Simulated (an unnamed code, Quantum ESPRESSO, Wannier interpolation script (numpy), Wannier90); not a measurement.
# MnSi: anomalous Hall and Nernst conductivities from Wannier functions, part 2 of 4

Wanted: a Wannier model of MnSi with spin–orbit coupling, checked against the run, and its Hall response.

Quantum ESPRESSO and Wannier90; PBE, plane waves, spinors with spin–orbit coupling; Wannier interpolation.

So far. Step 2 (SCF on spinors): The largest moment ends at 1.1 μB, far under the largest typed one.

The database entry behind the starting cell differs from later determinations by our own check (0.1 to 0.3 % short, probably kX units), so it need not match the best structure at ambient conditions.

## (7) Check of the interpolation

Level of this step: PBE plane-wave DFT on spinors with spin-orbit coupling, PseudoDojo norm-conserving fully relativistic potentials; Wannier interpolation (Wannier90).

Before any sum the model is held against the path.

w.win

```
(the same file with)
geninterp = true
```

On the command line:

```console
OMP_NUM_THREADS=1 postw90.x w > geninterp.out
```

What it wrote:

```text
[excerpt: banners, tables of k-points and intermediate centres left out]
                                    SYSTEM
                                    ------
                              Lattice Vectors (Ang)
                    a_1     4.548000   0.000000   0.000000
                    a_2     0.000000   4.548000   0.000000
                    a_3     0.000000   0.000000   4.548000
                   Unit Cell Volume:      94.07221  (Ang^3)
                        Reciprocal-Space Vectors (Ang^-1)
                    b_1     1.381527   0.000000   0.000000
                    b_2     0.000000   1.381527   0.000000
                    b_3     0.000000   0.000000   1.381527
 *----------------------------------------------------------------------------*
 |   Site       Fractional Coordinate          Cartesian Coordinate (Ang)     |
 +----------------------------------------------------------------------------+
 | mn   1   0.13800   0.13800   0.13800   |    0.62762   0.62762   0.62762    |
 | mn   2   0.36200   0.86200   0.63800   |    1.64638   3.92038   2.90162    |
 | mn   3   0.63800   0.36200   0.86200   |    2.90162   1.64638   3.92038    |
 | mn   4   0.86200   0.63800   0.36200   |    3.92038   2.90162   1.64638    |
 | si   1   0.84600   0.84600   0.84600   |    3.84761   3.84761   3.84761    |
 | si   2   0.65400   0.15400   0.34600   |    2.97439   0.70039   1.57361    |
 | si   3   0.34600   0.65400   0.15400   |    1.57361   2.97439   0.70039    |
 | si   4   0.15400   0.34600   0.65400   |    0.70039   1.57361   2.97439    |
 *----------------------------------------------------------------------------*
 *-------------------------------- POSTW90 -----------------------------------*
 |  Number of Wannier Functions               :               104             |
[... cut ...]
 |  Global interpolation k-points defined     :                 F             |
 *----------------------------------------------------------------------------*
 *----------------------------------------------------------------------------*
 *------------------------Generic Band Interpolation--------------------------*
 |  Compute Properties at given k-points      :                 T             |
 |  Calculate band gradients                  :                 F             |
 |  Write data into a single file             :                 T             |
 *----------------------------------------------------------------------------*
 *---------------------------------- K-MESH ----------------------------------*
 +----------------------------------------------------------------------------+
 |                    Distance to Nearest-Neighbour Shells                    |
 |                    ------------------------------------                    |
 |          Shell             Distance (Ang^-1)          Multiplicity         |
 |          -----             -----------------          ------------         |
 +----------------------------------------------------------------------------+
 | The b-vectors are chosen automatically                                     |
 | The following shells are used:                       1                     |
 +----------------------------------------------------------------------------+
 |                        Shell   # Nearest-Neighbours                        |
 |                        -----   --------------------                        |
 |                          1               6                                 |
 +----------------------------------------------------------------------------+
 | Completeness relation is fully satisfied [Eq. (B1), PRB 56, 12847 (1997)]  |
 +----------------------------------------------------------------------------+
 |                  b_k Vectors (Ang^-1) and Weights (Ang^2)                  |
 |                  ----------------------------------------                  |
 |            No.         b_k(x)      b_k(y)      b_k(z)        w_b           |
 |            ---        --------------------------------     --------        |
 +----------------------------------------------------------------------------+
 |                           b_k Directions (Ang^-1)                          |
 |                           -----------------------                          |
 |            No.           x           y           z                         |
 |            ---        --------------------------------                     |
 +----------------------------------------------------------------------------+
 Reading restart information from file w.chk :
 written on   at 01:51:17 ... done
 *---------------------------------------------------------------------------*
 |                      Generic Band Interpolation routines                  |
 *---------------------------------------------------------------------------*
 |                                All done.                                  |
 *---------------------------------------------------------------------------*
 *===========================================================================*
 *===========================================================================*
 All done: postw90 exiting
[key lines of the parts left out:]
|  Fermi energy (eV)                         :             0.000             |
```

Wannier model against the run's bands. The electronic bands at the labelled points (eV, zero at the Fermi level; # counts the bands kept):

```csv
point,#33,#34,#35,#36,#37,#38,#39,#40
Γ,-0.53,-0.50,-0.50,0.54,0.55,0.56,0.62,0.63
X,-0.45,-0.45,-0.30,-0.30,0.08,0.08,0.57,0.57
M,-0.63,-0.63,-0.50,-0.50,-0.30,-0.30,0.56,0.56
Γ,-0.53,-0.50,-0.50,0.54,0.55,0.56,0.62,0.63
R,0.02,0.02,0.02,0.02,0.17,0.17,0.20,0.20
X,-0.45,-0.45,-0.30,-0.30,0.08,0.08,0.57,0.57
```

The same for DFT:

| point | #33 | #34 | #35 | #36 | #37 | #38 | #39 | #40 |
| --- | --- | --- | --- | --- | --- | --- | --- | --- |
| Γ | -0.53 | -0.50 | -0.50 | 0.54 | 0.55 | 0.56 | 0.62 | 0.63 |
| X | -0.44 | -0.44 | -0.29 | -0.29 | 0.10 | 0.10 | 0.57 | 0.57 |
| M | -0.63 | -0.63 | -0.53 | -0.53 | -0.29 | -0.29 | 0.56 | 0.56 |
| Γ | -0.53 | -0.50 | -0.50 | 0.54 | 0.55 | 0.56 | 0.62 | 0.63 |
| R | 0.04 | 0.04 | 0.04 | 0.04 | 0.20 | 0.20 | 0.22 | 0.22 |
| X | -0.44 | -0.44 | -0.29 | -0.29 | 0.10 | 0.10 | 0.57 | 0.57 |

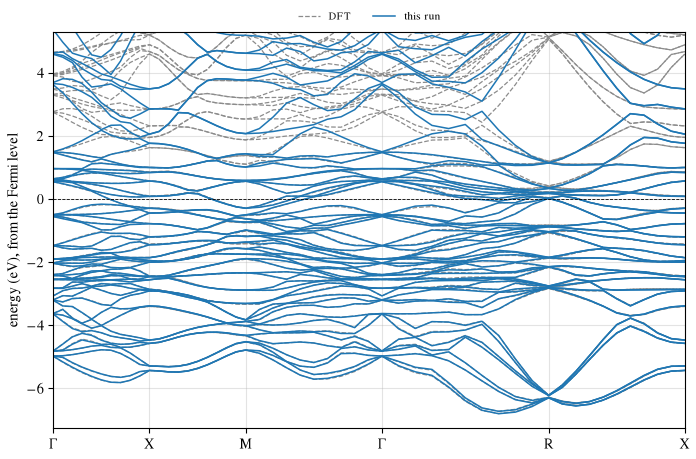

Electronic bands along the path; dashed: DFT.

Numbers from this step:

| Property | Result |
| --- | --- |
| miss along the path near the Fermi energy, r.m.s. | 0.018 eV |
| miss along the path near the Fermi energy, largest | 0.0904 eV |

## (8) Hall conductivity by postw90

postw90 sums the same curvature point by point at zero temperature, here on a coarse mesh as a check of size and sign.

w.win

```
(the same file with)
berry = true
berry_task = ahc
berry_kmesh = 12 12 12
berry_curv_adpt_kmesh = 3
berry_curv_adpt_kmesh_thresh = 200
fermi_energy_min = 14.8441
fermi_energy_max = 16.8441
fermi_energy_step = 0.1
```

On the command line:

```console
OMP_NUM_THREADS=1 mpirun -n 8 postw90.x w > ahc.out
```

What it wrote:

```text
[excerpt: banners, tables of k-points and intermediate centres left out]
                                    SYSTEM
                                    ------
                              Lattice Vectors (Ang)
                    a_1     4.548000   0.000000   0.000000
                    a_2     0.000000   4.548000   0.000000
                    a_3     0.000000   0.000000   4.548000
                   Unit Cell Volume:      94.07221  (Ang^3)
                        Reciprocal-Space Vectors (Ang^-1)
                    b_1     1.381527   0.000000   0.000000
                    b_2     0.000000   1.381527   0.000000
                    b_3     0.000000   0.000000   1.381527
 *----------------------------------------------------------------------------*
 |   Site       Fractional Coordinate          Cartesian Coordinate (Ang)     |
 +----------------------------------------------------------------------------+
 | mn   1   0.13800   0.13800   0.13800   |    0.62762   0.62762   0.62762    |
 | mn   2   0.36200   0.86200   0.63800   |    1.64638   3.92038   2.90162    |
 | mn   3   0.63800   0.36200   0.86200   |    2.90162   1.64638   3.92038    |
 | mn   4   0.86200   0.63800   0.36200   |    3.92038   2.90162   1.64638    |
 | si   1   0.84600   0.84600   0.84600   |    3.84761   3.84761   3.84761    |
 | si   2   0.65400   0.15400   0.34600   |    2.97439   0.70039   1.57361    |
 | si   3   0.34600   0.65400   0.15400   |    1.57361   2.97439   0.70039    |
 | si   4   0.15400   0.34600   0.65400   |    0.70039   1.57361   2.97439    |
 *----------------------------------------------------------------------------*
 *-------------------------------- POSTW90 -----------------------------------*
 |  Number of Wannier Functions               :               104             |
[... cut ...]
 ==========    -0.4443    -0.5051  -252.0758
 Fermi energy (ev):   15.8441
  Points triggering refinement:    1( 0.06%)
 AHC (S/cm)       x          y          z
 ==========    -0.8499    -1.2670   -81.3650
 Fermi energy (ev):   15.9441
  Points triggering refinement:    0( 0.00%)
 AHC (S/cm)       x          y          z
 ==========    -0.6776    -1.1662   -41.0464
 Fermi energy (ev):   16.0441
  Points triggering refinement:   13( 0.75%)
 AHC (S/cm)       x          y          z
 ==========    18.8840   -12.4917   -31.2562
 Fermi energy (ev):   16.1441
  Points triggering refinement:    8( 0.46%)
 AHC (S/cm)       x          y          z
 ==========    -0.4975    -1.8951   -43.4165
 Fermi energy (ev):   16.2441
  Points triggering refinement:    0( 0.00%)
 AHC (S/cm)       x          y          z
 ==========    -1.7119     0.2046   -19.3817
 Fermi energy (ev):   16.3441
  Points triggering refinement:    8( 0.46%)
 AHC (S/cm)       x          y          z
 ==========     0.3486     0.2964    21.4894
 Fermi energy (ev):   16.4441
  Points triggering refinement:    0( 0.00%)
 AHC (S/cm)       x          y          z
 ==========     0.3760     0.4697   -18.3806
 Fermi energy (ev):   16.5441
  Points triggering refinement:    0( 0.00%)
 AHC (S/cm)       x          y          z
 ==========     0.6366    -1.6103    22.1337
 Fermi energy (ev):   16.6441
  Points triggering refinement:    5( 0.29%)
 AHC (S/cm)       x          y          z
 ==========    -0.5758    -0.3109    48.3556
 Fermi energy (ev):   16.7441
  Points triggering refinement:    3( 0.17%)
 AHC (S/cm)       x          y          z
 ==========    -0.8215    18.9407   -17.7990
 Fermi energy (ev):   16.8441
  Points triggering refinement:    0( 0.00%)
 AHC (S/cm)       x          y          z
 ==========     0.2790     0.4307    -5.6850
 *===========================================================================*
 *===========================================================================*
 All done: postw90 exiting
```

Hardware: 8 MPI ranks.

T = 0 K, mesh [12, 12, 12]. The anomalous Hall conductivity by shift of the Fermi energy, zero at the Fermi energy typed for the model:

```csv
shift of the Fermi energy (eV),yz (S/cm),zx (S/cm),xy (S/cm)
-1.000,0.4,2.5,-260
-0.900,-0.9,-1.7,-60.8
-0.800,0.2,2.5,154
-0.700,-8,-11.7,88.2
-0.600,0,5.2,-225
-0.500,0.2,0,-196
-0.400,-0.1,0.3,-135
-0.300,-0.4,3.6,-303
-0.200,-12.5,-19.4,-229
-0.100,-0.4,-0.5,-252
0.000,-0.8,-1.3,-81.4
0.100,-0.7,-1.2,-41
0.200,18.9,-12.5,-31.3
0.300,-0.5,-1.9,-43.4
0.400,-1.7,0.2,-19.4
0.500,0.3,0.3,21.5
0.600,0.4,0.5,-18.4
0.700,0.6,-1.6,22.1
0.800,-0.6,-0.3,48.4
0.900,-0.8,18.9,-17.8
1.000,0.3,0.4,-5.7
```

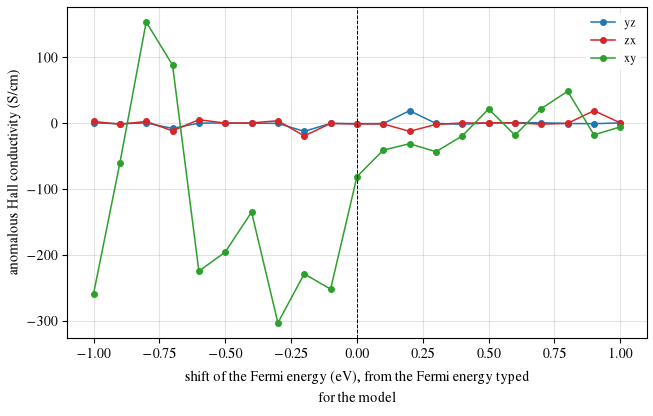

Anomalous Hall conductivity, plotted against shift of the Fermi energy.

The scan is centred on the Fermi energy typed for the model. At zero temperature and on this coarse mesh it is a rough check: at zero shift it gives (-1, -1, -81) S/cm, and the dense sum at 300 K, made further on, gives (0, 0, -169) at a Fermi energy moved by -35 meV.

(Continued in part 3 of 4.)

[Logs and program files are shortened in this print: banners, set-up blocks, solver, clock and traceback lines can be left out without a mark of their own.]

[Logs are printed without paths, hosts, clocks, repeated set-up lines and the standing remarks that a program may print on its own settings, such as how far it seeks lower states.]

[Hosts, paths, dates, database ids (printed as entryN), source tags and the programs' standing remarks are cut or masked in the printed files.]

[Where a cell is said to come from a database of computed structures, the database is the Materials Project.]

[Lattice constants of own cells that a recipe calls measured were typed without a cited source.]

[This study's Quantum ESPRESSO runs used version 7.5.]
